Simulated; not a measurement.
# Relaxation around Ge on the Si site in Si

Ge on the Si site in Si, a crystal with space group Fd3̄m: neutral, in a supercell of 72 atoms. The atoms were relaxed with PBEsol.

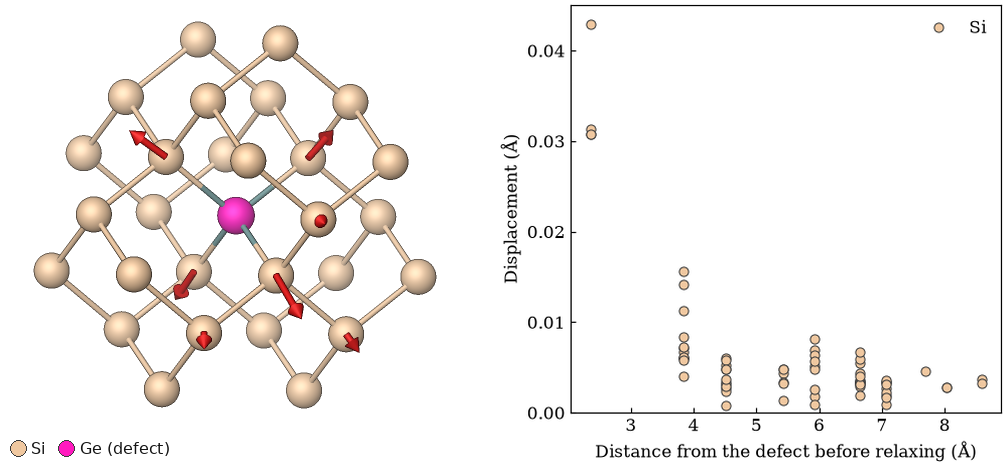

Left: the surroundings of the defect before relaxing, with arrows 35 times as long as the displacements. Right: how far each other atom moves.

The nearest neighbours of the Ge atom are four Si. Their distance from it grows from 2.35 to 2.39 Å on average. The largest displacement of another atom is 0.04 Å; beyond 5.8 Å, half the shortest distance between a defect and its periodic image, no atom moves by more than 0.01 Å.

The run (relaxation of atoms, PBEsol, Si71Ge, 72 atoms, k-mesh 1×1×1, cutoff 420 eV) took 21 s on 4 threads of Intel Xeon Platinum 8488C (Sapphire Rapids), shared host.
